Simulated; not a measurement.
**ZrS: geometry relaxation**

System: ZrS (Fm-3m, 2 atoms in the cell).
Method: DFT PBEsol, scalar-relativistic, plane waves, PAW, no spin polarisation.

The structure was made by swapping elements on the sites of another compound; it need not be a known phase. It belongs to a series of runs on one base structure; here: Y -> Zr on all its sites, cell and atoms relaxed.

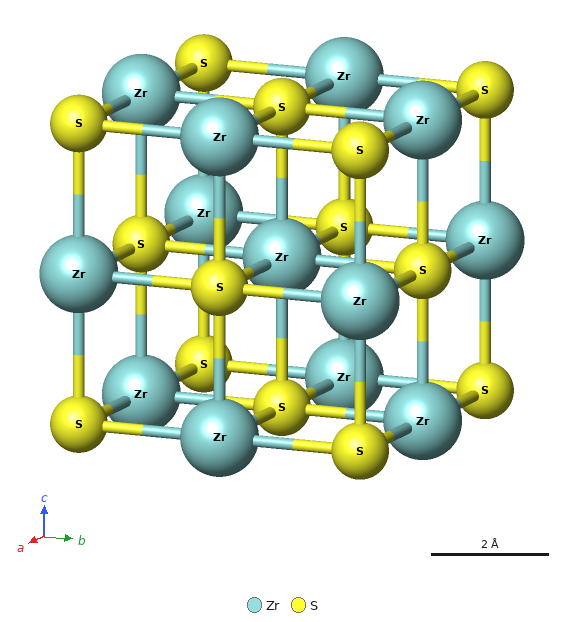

Figure 1. The input geometry (ball-and-stick view of the cell 4 times as large as that of the calculation, set on its symmetry axes, seen slightly off an axis). An atom can appear more than once, as a periodic image. Near neighbours in the periodic cell (some may lie outside the picture): Zr has 6 S at 2.63 Å; S has 6 Zr at 2.63 Å.

The input
```yaml
crystal:
  lattice:
    - [0.0, 2.6347963081, 2.6347963081]
    - [2.6347963081, 0.0, 2.6347963081]
    - [2.6347963081, 2.6347963081, 0.0]
  atoms:
    - { symbol: Zr, position: [0.5, 0.5, 0.5] }
    - { symbol: S, position: [0.0, 0.0, 0.0] }
basis:
  ecutwfc: 420
kpoints:
  mp_grid: { grid: [14, 14, 14] }
hamiltonian:
  xc: pbesol
scf:
  occupations: { method: gaussian, width: 0.1 }
output:
  forces: true
  stress: true
  eigenvalues: true
relax:
  adjacent_minimum: "off"
  f_tol: 0.01
  max_steps: 60
  cell: { stress_tol: 0.1 }
```

Command:
```bash
dft run input.yaml --threads 1 --pin off --max-ram 2560MiB --backend cpu --events-out ev --progress --plain --runs-dir out
```

Output
```
Engine: dft, aarch64-unknown-linux-gnu
Pseudopotentials: kind: paw
Pseudopotential: Zr, paw, valence charge 12, recommended cutoff 420 eV (normal), Zr.paw
Pseudopotential: S, paw, valence charge 6, recommended cutoff 420 eV (normal), S.paw
Functional definition: PBEsol
  exchange = pbesol_x
  correlation = pbesol_c
Crystal: 2 atoms, lattice volume = 36.582 Å³
Basis set: ecut = 420 eV, 725 PW (Γ), exchange–correlation on 50×50×50 points (8 copies of the dense FFT grid, shifted against one another)
Bands: 13, of which v1, the nominal top of the filled ones, is band 9 counted from 1 (8 counted from 0)
Symmetry: 48 space group operations
Space group: Fm-3m (ITA 225), of the structure as read, at distance tolerance 3.3e-5 Å
k-points: 104 of 2744
Non-local potential: Zr, projectors of the file, l = 0: 3, l = 1: 2, l = 2: 2, l = 3: 2
Non-local potential: S, projectors of the file, l = 0: 2, l = 1: 2, l = 2: 2
PAW form: soft (Blöchl's): semilocal exchange-correlation on the pseudo side does not see the compensation charge
PAW frozen core: Zr, regenerated for the run's functional, and the local potential with it (the file was generated under x = pbe(κ = 0.804, μ = 0.2195149727645171), c = pbe(β = 0.06672455060314922))
PAW frozen core: S, regenerated for the run's functional, and the local potential with it (the file was generated under x = pbe(κ = 0.804, μ = 0.2195149727645171), c = pbe(β = 0.06672455060314922))
PAW one-centre angular grid: Zr, 590 points (default); XC on 64 Gauss nodes
PAW one-centre angular grid: S, 110 points (default); XC on 64 Gauss nodes
Initial density: superposition of atomic densities (neutral atoms: chi_scale 0, normalization atom), corrected by the library's trained network
Initial wavefunctions: pseudopotential atomic-orbital guess
Functional: x = pbesol(κ = 0.804, μ = 0.12345679012345678), c = pbesol(β = 0.046)
SCF iter   1: F=—  HF=-5016.555277 eV  |F-HF|=—  |Δ(HF+E_count)|=         —  Δρ=3.87e-3  dr2=6.64e-3  ethr=1.77e-3  ⟨swp⟩=5.3  Hψ=16945  notcnv=0
automatic band count: the SCF goes on with 17 bands, as 13 were too few: the levels above may hold too much charge
preconditioner: auto → Kerker (q_TF=auto, 2.424 Å⁻¹)  [metal: Δε(μ)=0.005 eV  Ē_g=11.312 eV  σ=0.100 eV  W_gap=0.03  n_scr=14 (ndim 8)  ℏωp=19.4 eV  f_vac=0.000  D(μ)=1.55/eV (n_scr^D=14)]
SCF iter   2: F=—  HF=-5016.552359 eV  |F-HF|=—  |Δ(HF+E_count)|=   2.92e-3  Δρ=2.55e-3  dr2=2.85e-3  ethr=3.69e-5  ⟨swp⟩=1.3  Hψ=2700  notcnv=0
SCF iter   3: F=—  HF=-5016.551568 eV  |F-HF|=—  |Δ(HF+E_count)|=   7.91e-4  Δρ=5.95e-4  dr2=8.96e-5  ethr=1.58e-5  ⟨swp⟩=2.4  Hψ=2205  notcnv=0
SCF iter   4: F=—  HF=-5016.551536 eV  |F-HF|=—  |Δ(HF+E_count)|=   3.26e-5  Δρ=1.84e-4  dr2=8.44e-6  ethr=4.98e-7  ⟨swp⟩=2.7  Hψ=2354  notcnv=0
SCF iter   5: F=—  HF=-5016.551536 eV  |F-HF|=—  |Δ(HF+E_count)|=   9.83e-8  Δρ=3.31e-5  dr2=4.67e-7  ethr=4.69e-8  ⟨swp⟩=2.0  Hψ=2373  notcnv=0
SCF iter   6: F=-5016.551536 eV  HF=-5016.551536 eV  |F-HF|=1.75e-8  |Δ(HF+E_count)|=   4.98e-9  Δρ=8.30e-6  dr2=3.13e-8  ethr=5.56e-10  ⟨swp⟩=7.1  Hψ=7476  notcnv=0
SCF 1 converged in 6 iterations: F = -5016.551536 eV  dr2 = 3.13e-8
  greatest PAW one-centre occupation: 0.996 electrons in one spin orbital (limit 2), on the Zr atom at site 0 (counted from 0), in its partial waves of l = 0
relax step   1: F+E_penalty+E_count = -5016.55153582 eV  Δ(F+E_penalty+E_count) = +0.000e0 eV  max|allowed force component| = 1.801e-29 eV/Å  Δτ_max = 0.0000 Å  P = -7.723 GPa  Ω = 36.582 Å³  (6 SCF iters, dr2 threshold 1.00e-7 eV, accepted)
Crystal: 2 atoms, lattice volume = 33.094 Å³
Basis set: ecut = 420 eV, 645 PW (Γ), exchange–correlation on 50×50×50 points (8 copies of the dense FFT grid, shifted against one another)
Bands: 17, of which v1, the nominal top of the filled ones, is band 9 counted from 1 (8 counted from 0)
Initial density: handed on by an earlier stage of this run
Initial wavefunctions: those handed on with the density
iter 1 solved again at ethr=6.99e-6 eV; its pass at ethr=3.10e-3 eV (dr2=1.26e-3 eV) is discarded
SCF iter   1: F=—  HF=-5016.579032 eV  |F-HF|=—  |Δ(HF+E_count)|=         —  Δρ=2.11e-3  dr2=1.27e-3  ethr=6.99e-6  ⟨swp⟩=2.1  Hψ=11625  notcnv=0
preconditioner: auto → none  [metal: Δε(μ)=0.018 eV  Ē_g=12.083 eV  σ=0.100 eV  W_gap=0.10  n_scr=8 (ndim 8)  ℏωp=20.4 eV  f_vac=0.000  D(μ)=1.37/eV (n_scr^D=14)]
SCF iter   2: F=—  HF=-5016.578645 eV  |F-HF|=—  |Δ(HF+E_count)|=   3.86e-4  Δρ=9.61e-4  dr2=2.24e-4  ethr=6.99e-6  ⟨swp⟩=1.0  Hψ=1768  notcnv=0
SCF iter   3: F=—  HF=-5016.578572 eV  |F-HF|=—  |Δ(HF+E_count)|=   7.39e-5  Δρ=7.73e-5  dr2=1.72e-6  ethr=1.24e-6  ⟨swp⟩=1.0  Hψ=1771  notcnv=0
SCF iter   4: F=—  HF=-5016.578559 eV  |F-HF|=—  |Δ(HF+E_count)|=   1.30e-5  Δρ=1.47e-5  dr2=2.12e-8  ethr=9.55e-9  ⟨swp⟩=2.4  Hψ=2696  notcnv=0
iter 5 did not close the SCF: its close was put off for the readings that it lacked (scf_convergence_deferred on its scf_iter line)
SCF iter   5: F=-5016.578559 eV  HF=-5016.578559 eV  |F-HF|=4.09e-11  |Δ(HF+E_count)|=   7.47e-9  Δρ=2.74e-6  dr2=1.03e-9  ethr=1.18e-10  ⟨swp⟩=1.4  Hψ=1880  notcnv=0
SCF iter   6: F=-5016.578559 eV  HF=-5016.578559 eV  |F-HF|=5.46e-12  |Δ(HF+E_count)|=  1.95e-10  Δρ=1.55e-7  dr2=6.98e-12  ethr=5.70e-12  ⟨swp⟩=1.1  Hψ=4752  notcnv=0
SCF 2 converged in 6 iterations: F = -5016.578559 eV  dr2 = 6.98e-12
relax step   2: F+E_penalty+E_count = -5016.57855862 eV  Δ(F+E_penalty+E_count) = -2.702e-2 eV  max|allowed force component| = 4.418e-29 eV/Å  Δτ_max = 0.0000 Å  P = +6.600 GPa  Ω = 33.094 Å³  energy of the carried Pulay correction = +5.125e-4 eV  (6 SCF iters, dr2 threshold 2.00e-7 eV, accepted)
Crystal: 2 atoms, lattice volume = 34.615 Å³
iter 1 solved again at ethr=1.98e-6 eV; its pass at ethr=3.10e-3 eV (dr2=3.56e-4 eV) is discarded
SCF iter   1: F=—  HF=-5016.605457 eV  |F-HF|=—  |Δ(HF+E_count)|=         —  Δρ=1.01e-3  dr2=3.35e-4  ethr=1.98e-6  ⟨swp⟩=2.0  Hψ=10712  notcnv=0
preconditioner: auto → Kerker (q_TF=auto, 2.447 Å⁻¹)  [metal: Δε(μ)=0.023 eV  Ē_g=11.736 eV  σ=0.100 eV  W_gap=0.13  n_scr=14 (ndim 8)  ℏωp=20.0 eV  f_vac=0.000  D(μ)=1.45/eV (n_scr^D=14)]
SCF iter   2: F=—  HF=-5016.605381 eV  |F-HF|=—  |Δ(HF+E_count)|=   7.53e-5  Δρ=6.24e-4  dr2=1.38e-4  ethr=1.86e-6  ⟨swp⟩=1.0  Hψ=1768  notcnv=0
SCF iter   3: F=—  HF=-5016.605331 eV  |F-HF|=—  |Δ(HF+E_count)|=   4.99e-5  Δρ=1.18e-4  dr2=5.58e-6  ethr=7.66e-7  ⟨swp⟩=1.2  Hψ=1886  notcnv=0
SCF iter   4: F=—  HF=-5016.605331 eV  |F-HF|=—  |Δ(HF+E_count)|=   3.08e-7  Δρ=2.90e-5  dr2=2.09e-7  ethr=3.10e-8  ⟨swp⟩=1.8  Hψ=2175  notcnv=0
SCF iter   5: F=-5016.605331 eV  HF=-5016.605331 eV  |F-HF|=1.49e-9  |Δ(HF+E_count)|=   3.89e-8  Δρ=4.20e-6  dr2=3.30e-9  ethr=1.11e-9  ⟨swp⟩=4.0  Hψ=4557  notcnv=0
SCF 3 converged in 5 iterations: F = -5016.605331 eV  dr2 = 3.30e-9
relax step   3: F+E_penalty+E_count = -5016.60533119 eV  Δ(F+E_penalty+E_count) = -2.677e-2 eV  max|allowed force component| = 6.469e-29 eV/Å  Δτ_max = 0.0000 Å  P = -0.623 GPa  Ω = 34.615 Å³  energy of the carried Pulay correction = +2.828e-4 eV  (5 SCF iters, dr2 threshold 2.00e-7 eV, accepted)
Crystal: 2 atoms, lattice volume = 34.478 Å³
iter 1 solved again at ethr=1.61e-8 eV; its pass at ethr=3.10e-3 eV (dr2=2.90e-6 eV) is discarded
SCF iter   1: F=—  HF=-5016.605650 eV  |F-HF|=—  |Δ(HF+E_count)|=         —  Δρ=8.58e-5  dr2=2.23e-6  ethr=1.61e-8  ⟨swp⟩=2.0  Hψ=9671  notcnv=0
preconditioner: auto → Kerker (q_TF=auto, 2.448 Å⁻¹)  [metal: Δε(μ)=0.023 eV  Ē_g=11.768 eV  σ=0.100 eV  W_gap=0.13  n_scr=14 (ndim 8)  ℏωp=20.0 eV  f_vac=0.000  D(μ)=1.44/eV (n_scr^D=14)]
SCF iter   2: F=—  HF=-5016.605636 eV  |F-HF|=—  |Δ(HF+E_count)|=   1.42e-5  Δρ=5.32e-5  dr2=9.43e-7  ethr=1.24e-8  ⟨swp⟩=1.0  Hψ=1768  notcnv=0
SCF iter   3: F=-5016.605636 eV  HF=-5016.605636 eV  |F-HF|=4.26e-9  |Δ(HF+E_count)|=   2.55e-7  Δρ=9.06e-6  dr2=3.19e-8  ethr=1.11e-9  ⟨swp⟩=3.1  Hψ=5915  notcnv=0
SCF 4 converged in 3 iterations: F = -5016.605636 eV  dr2 = 3.19e-8
relax step   4: F+E_penalty+E_count = -5016.60563591 eV  Δ(F+E_penalty+E_count) = -3.047e-4 eV  max|allowed force component| = 4.270e-29 eV/Å  Δτ_max = 0.0000 Å  P = -0.043 GPa  Ω = 34.478 Å³  energy of the carried Pulay correction = +3.031e-4 eV  (3 SCF iters, dr2 threshold 2.00e-7 eV, accepted)
Initial wavefunctions: pseudopotential atomic-orbital guess (no wavefunctions were taken with the density)
iter 1 solved again at ethr=1.10e-6 eV; its pass at ethr=3.10e-3 eV (dr2=1.97e-4 eV) is discarded
SCF iter   1: F=—  HF=-5016.605369 eV  |F-HF|=—  |Δ(HF+E_count)|=         —  Δρ=4.70e-5  dr2=1.06e-7  ethr=1.10e-6  ⟨swp⟩=2.1  Hψ=12867  notcnv=0
eigensolver tolerance schedule: the retry pair's looser diagonalisation over-reported the residual by 1853.05 of it (diagonalisation noise at 1.90 of the residual, at the tolerance the schedule requests for it); recorded, not acted on — ethr = c·dr2/N_el stays at c = 1.0e-1
SCF iter   2: F=—  HF=-5016.605355 eV  |F-HF|=—  |Δ(HF+E_count)|=   1.42e-5  Δρ=2.70e-5  dr2=4.15e-8  ethr=5.91e-10  ⟨swp⟩=2.2  Hψ=2755  notcnv=0
SCF iter   3: F=—  HF=-5016.605355 eV  |F-HF|=—  |Δ(HF+E_count)|=   4.48e-8  Δρ=4.13e-6  dr2=1.56e-9  ethr=2.30e-10  ⟨swp⟩=2.0  Hψ=2728  notcnv=0
SCF iter   4: F=—  HF=-5016.605355 eV  |F-HF|=—  |Δ(HF+E_count)|=  3.07e-10  Δρ=1.64e-6  dr2=4.15e-10  ethr=8.67e-12  ⟨swp⟩=1.0  Hψ=1768  notcnv=0
SCF iter   5: F=-5016.605355 eV  HF=-5016.605355 eV  |F-HF|=7.28e-12  |Δ(HF+E_count)|=  2.55e-11  Δρ=3.74e-7  dr2=9.25e-12  ethr=1.00e-12  ⟨swp⟩=3.0  Hψ=5882  notcnv=0
SCF 5 converged in 5 iterations: F = -5016.605355 eV  dr2 = 9.25e-12
relax step   5: F+E_penalty+E_count = -5016.60535496 eV  Δ(F+E_penalty+E_count) = +2.809e-4 eV  max|allowed force component| = 4.457e-29 eV/Å  Δτ_max = 0.0000 Å  P = -0.045 GPa  Ω = 34.478 Å³  stress off target by 4.55e-2 GPa  SCF on the basis re-selected at this cell (its energy is not comparable with the rows above)  (5 SCF iters)
```

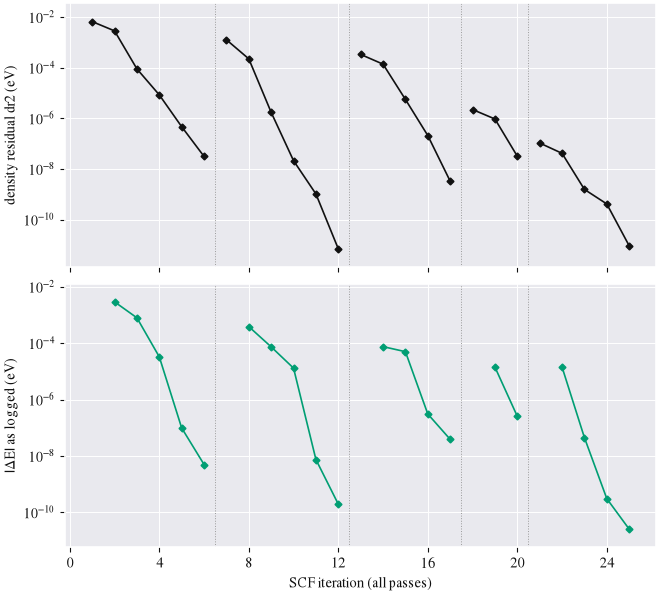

Figure 2. Convergence of the self-consistent field: density residual dr2 and size of the energy change against the SCF iteration. The dotted lines part the SCF passes of the relaxation: geometry steps, rejected trials and re-solves on a re-selected basis. The 5 passes take 3 to 6 iterations each, 25 in all.

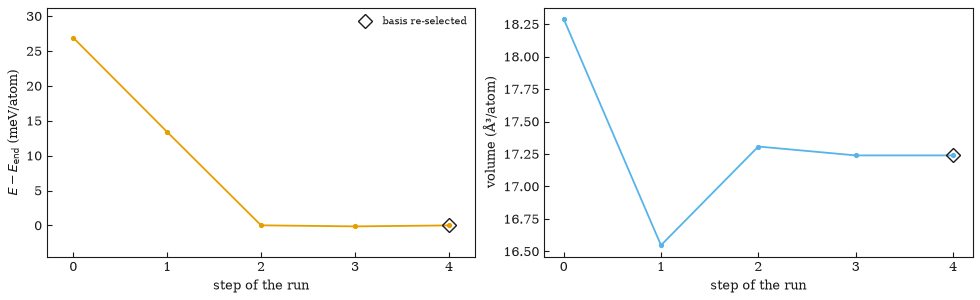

Figure 3. Progress of the relaxation, step by step (the first geometry is step 0 here and step 1 in the log).

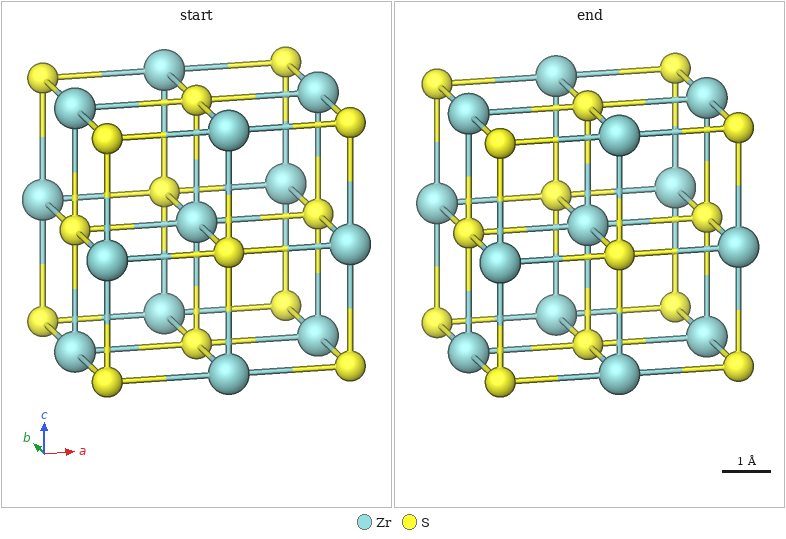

Figure 4. Before (left) and after (right) the relaxation, at one scale (ball-and-stick view of the cell 4 times as large as that of the calculation, set on its symmetry axes, seen slightly off an axis). After 3 geometry steps the energy has fallen by 27.1 meV per atom. All forces vanish by symmetry, so only the cell relaxes. The pressure goes from −7.72 to −0.05 GPa. No atom moves by more than 0.005 Å relative to the cell. Cell: a = b = c 5.270 → 5.167 Å (−2.0 %). Volume −5.8 %. Distances before and after: Zr1–S2 2.635 → 2.583 Å. The space group stays Fm-3m (No. 225). A last SCF at the same geometry on a re-selected plane-wave basis shifts the energy by +0.1 meV per atom. (Atoms are counted from 1 in the order of the input.)

```
basis re-selected at this cell: Δ(F+E_penalty+E_count) = +2.809e-4 eV, ΔP = -0.003 GPa vs the last step (what re-selecting the basis moved, of the pressure what is left beyond the Pulay correction that the steps carried, after the strain that the cell walked since its last selection, with what the two solves' SCF thresholds leave and, on support functions, any second-order correction that the steps lacked; it is no measure of the basis error at this ecutwfc). This SCF's stress stands 4.55e-2 GPa from its target on what of the cell is left free (relax.cell.stress_tol is 1.00e-1 GPa) and its largest allowed force component is 4.46e-29 eV/Å (relax.f_tol is 1.00e-2 eV/Å): within both
SCF converged after 5 iterations
Free energy (F): -5016.605355 eV
Harris-Foulkes:  -5016.605355 eV  (|F-HF|=7.28e-12)
Internal energy: -5016.598134 eV  (E = F + TS)
E sigma→0 (E₀):  -5016.601745 eV
Entropy (-TS):   -0.007221 eV (-3.610 meV/atom)
Fermi energy:    15.275383 eV
--- Per-component energies (eV) ---
  E_band       = -60.205129
  E_kinetic    = 446.486279
  E_local      = -672.273519  (includes V_loc(G=0)·N_el)
  E_nonlocal   = 109.510508
  E_hartree    = 212.285873
  E_xc         = -259.666415
  E_vxc        = -281.903070  (∫ρ·V_xc dr)
  E_paw        = -3484.434484  (= ΣΔE_a)
  E_vpaw       = -86.597077  (= ΣTr[D̂ρ^β])
  E_aug_tail   = 0.000027  (compensation charges beyond the density's cutoff)
  E_ewald      = -1368.734073
  E_core_change = 0.227670  (= ΣΔE_core)
  E_smearing   = -0.007221  (= −TS)
  E_closure    = -0.000000  (closes the sum)
  Σ components = -5016.605355   (vs F -5016.605355, Δ=0.00e0)
--- Forces (eV/Å), atoms counted from 1 ---
  atom   1  Zr     0.00000000    -0.00000000     0.00000000
  atom   2  S     -0.00000000    -0.00000000    -0.00000000
  max |Σ_I F_I| component: 7.91e-29 eV/Å
--- Stress (GPa, compression-positive) ---
       -0.045475      -0.000000      -0.000000
       -0.000000      -0.045475      -0.000000
       -0.000000      -0.000000      -0.045475
  P = ⅓ Tr σ = -0.0455 GPa (-0.455 kbar)
--- Band table (eV; the first three rows and the last of 104) ---
  k-point 0: bands = ["-34.5080", "-12.5036", "-12.5036", "-12.5036", "-0.7632", "11.7645", "11.7645", "11.7645", "13.8001", "13.8001", "13.8001", "14.5218", "14.5218", "17.4780", "22.4104", "27.8544", "27.8544"]
  k-point 1: bands = ["-34.5063", "-12.5260", "-12.5054", "-12.5054", "-0.6904", "11.3336", "11.4674", "11.4674", "13.9282", "13.9282", "13.9789", "14.9032", "14.9032", "17.7851", "22.6474", "27.3942", "27.5923"]
  k-point 2: bands = ["-34.5017", "-12.5879", "-12.5105", "-12.5105", "-0.4819", "10.4285", "10.8796", "10.8796", "14.2339", "14.2339", "14.2691", "15.8139", "15.8139", "18.5639", "23.2338", "26.4858", "26.8084"]
  k-point 103: bands = ["-34.4637", "-12.7579", "-12.7134", "-12.6555", "0.4669", "9.0752", "9.1527", "9.3960", "14.6513", "15.9368", "17.0965", "17.8363", "17.8983", "22.5441", "23.4020", "24.0975", "24.9184"]
--- Relaxed structure (4 steps of the walk, 4 accepted, 1 SCFs on fresh bases) ---
  F+E_penalty+E_count = -5016.60535496 eV   max|allowed force component| = 4.457e-29 eV/Å   (the final SCF, on the basis selected at the relaxed cell)
  cell:  # Å, volume = 34.4781 Å³
    - [-1.7706417814312174e-33, 2.5832783516769604, 2.5832783516769604]
    - [2.5832783516769604, -2.420301715625403e-34, 2.5832783516769604]
    - [2.5832783516769604, 2.5832783516769604, 1.3247967285528536e-33]
  atoms:
    - { symbol: Zr, position: [0.49999999999999994, 0.49999999999999994, 0.49999999999999994] }
    - { symbol: S, position: [-1.5228327284708054e-35, 1.9796825470084357e-35, 3.502515275472212e-35] }
```

Trajectory as extended XYZ (Å, eV, eV/Å), 5 frames, from step=1 to step=5
```
2
Lattice="0.0000 2.6348 2.6348 2.6348 0.0000 2.6348 2.6348 2.6348 0.0000" Properties=species:S:1:pos:R:3:forces:R:3 step=1 energy=-5016.55154 pressure_GPa=-7.72
Zr    2.6348    2.6348    2.6348    0.0000   0.0000   0.0000
S     0.0000    0.0000    0.0000    0.0000   0.0000   0.0000
2
Lattice="0.0000 2.5482 2.5482 2.5482 0.0000 2.5482 2.5482 2.5482 0.0000" Properties=species:S:1:pos:R:3:forces:R:3 step=2 energy=-5016.57856 pressure_GPa=6.60
Zr    2.5482    2.5482    2.5482    0.0000   0.0000   0.0000
S     0.0000    0.0000    0.0000    0.0000   0.0000   0.0000
2
Lattice="0.0000 2.5867 2.5867 2.5867 0.0000 2.5867 2.5867 2.5867 0.0000" Properties=species:S:1:pos:R:3:forces:R:3 step=3 energy=-5016.60533 pressure_GPa=-0.62
Zr    2.5867    2.5867    2.5867    0.0000   0.0000   0.0000
S     0.0000    0.0000    0.0000    0.0000   0.0000   0.0000
2
Lattice="0.0000 2.5833 2.5833 2.5833 0.0000 2.5833 2.5833 2.5833 0.0000" Properties=species:S:1:pos:R:3:forces:R:3 step=4 energy=-5016.60564 pressure_GPa=-0.04
Zr    2.5833    2.5833    2.5833    0.0000   0.0000   0.0000
S     0.0000    0.0000    0.0000    0.0000   0.0000   0.0000
2
Lattice="0.0000 2.5833 2.5833 2.5833 0.0000 2.5833 2.5833 2.5833 0.0000" Properties=species:S:1:pos:R:3:forces:R:3 step=5 energy=-5016.60535 pressure_GPa=-0.05
Zr    2.5833    2.5833    2.5833    0.0000   0.0000   0.0000
S     0.0000    0.0000    0.0000    0.0000   0.0000   0.0000
```

Key numbers

```tsv
quantity	value
outcome	converged
space group (tolerance 0.01 Å)	Fm-3m (225)
electrons treated	18
free energy	−5016.6054 eV
Fermi energy	15.275 eV
gap on the k-point mesh	none (metallic)
pressure	−0.05 GPa
final volume	34.48 Å³
largest force (length of the vector) at the end	under 0.001 eV/Å
final cell	a = 3.653 Å, b = 3.653 Å, c = 3.653 Å, α = 60.00°, β = 60.00°, γ = 60.00°
hardware	1 thread of Arm Neoverse V2, 24 GiB of memory available, shared host
wall time	13 s
peak memory	0.36 GiB
```
